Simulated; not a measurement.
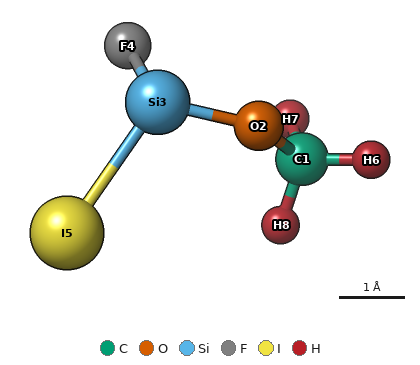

The structure as given in the input (ball-and-stick view, seen at a tilt; atoms are numbered from 1 in the order of the input). Bond lengths as drawn: C–H 1.09 Å, C–O 1.42 Å, F–Si 1.60 Å, I–Si 2.46 Å and O–Si 1.61 Å.

**Run report: CH3FIOSi, single-point calculation**

System: CH3FIOSi, multiplicity 2, SMILES CO[Si](F)I.
Method: UKS PBE/def2-mTZVPP.

The geometry comes from this level: PBE0-D4/def2-TZVP.

### Input file
```yaml
crystal:
  periodic: [false, false, false]
  atoms:
    - {symbol: C, position_ang: [-0.504521, -0.599899, 0.850622]}
    - {symbol: O, position_ang: [0.743225, 0.018074, 0.574417]}
    - {symbol: Si, position_ang: [1.269213, 0.613555, -0.831114]}
    - {symbol: F, position_ang: [1.009248, -0.461620, -1.985858]}
    - {symbol: I, position_ang: [0.049278, 2.652672, -1.466257]}
    - {symbol: H, position_ang: [-0.466523, -0.983655, 1.869732]}
    - {symbol: H, position_ang: [-0.693073, -1.426224, 0.161226]}
    - {symbol: H, position_ang: [-1.314747, 0.129996, 0.771532]}
basis:
  gaussian: {orbitals: def2-mTZVPP, nuclear_model: gaussian}
magnetization: {spin_polarized: true, initial_magnetization: 1}
hamiltonian: {xc: {name: PBE}}
```

Hardware: 2 CPU threads, shared host.

Launched with:
```bash
dft run in.yaml --threads 2 --pin off --events-out ev --progress --plain --max-ram 32768MiB --backend cpu
```

### Output
```
Functional definition: PBE
  name "PBE"
  cite "Perdew, Burke & Ernzerhof, Phys. Rev. Lett. 77, 3865 (1996) doi:10.1103/PhysRevLett.77.3865"
  parent pbe
  parameter kappa = 0.804
  parameter beta = 0.06672455060314922
  exchange = pbe_x(kappa = kappa, mu = beta*pi^2/3)
  correlation = pbe_c(beta = beta)
1218 factors; their error is unknown
mean field evaluation 1: about -21811.1602 eV, gradient 5.0e1 eV
mean field evaluation 2: about -21732.1142 eV, gradient 1.3e2 eV
mean field evaluation 4: about -21819.7189 eV, gradient 1.4e1 eV
mean field evaluation 8: about -21820.3155 eV, gradient 9.8e-2 eV
mean field evaluation 16: about -21820.2937 eV, gradient 9.5e-5 eV
mean field -21820.29369572 eV, -801.8810029915 hartree, gradient 3.1e-5 eV, S^2 0.752380; 0 other end points of the search recorded, 0 dependent functions left out
reference -21820.29373253 eV, -801.8810043441 hartree; 33, 32 occupied and 112, 113 virtual orbitals, 1218 factors
Total energy: -21820.29373253 eV, -801.8810043441 hartree
```

### Results in brief

| quantity | value |
| --- | --- |
| outcome | converged |
| total energy | −21820.2937 eV |
| ⟨S²⟩ | 0.752 |
| SCF solution under orbital rotations | stable |
| wall time | 2.6 s (CPU time 4.9 s) |
| peak memory | 0.22 GiB |

Hardware: 2 threads of AMD EPYC 7R13. The machine was shared with other jobs. The program was a development build.
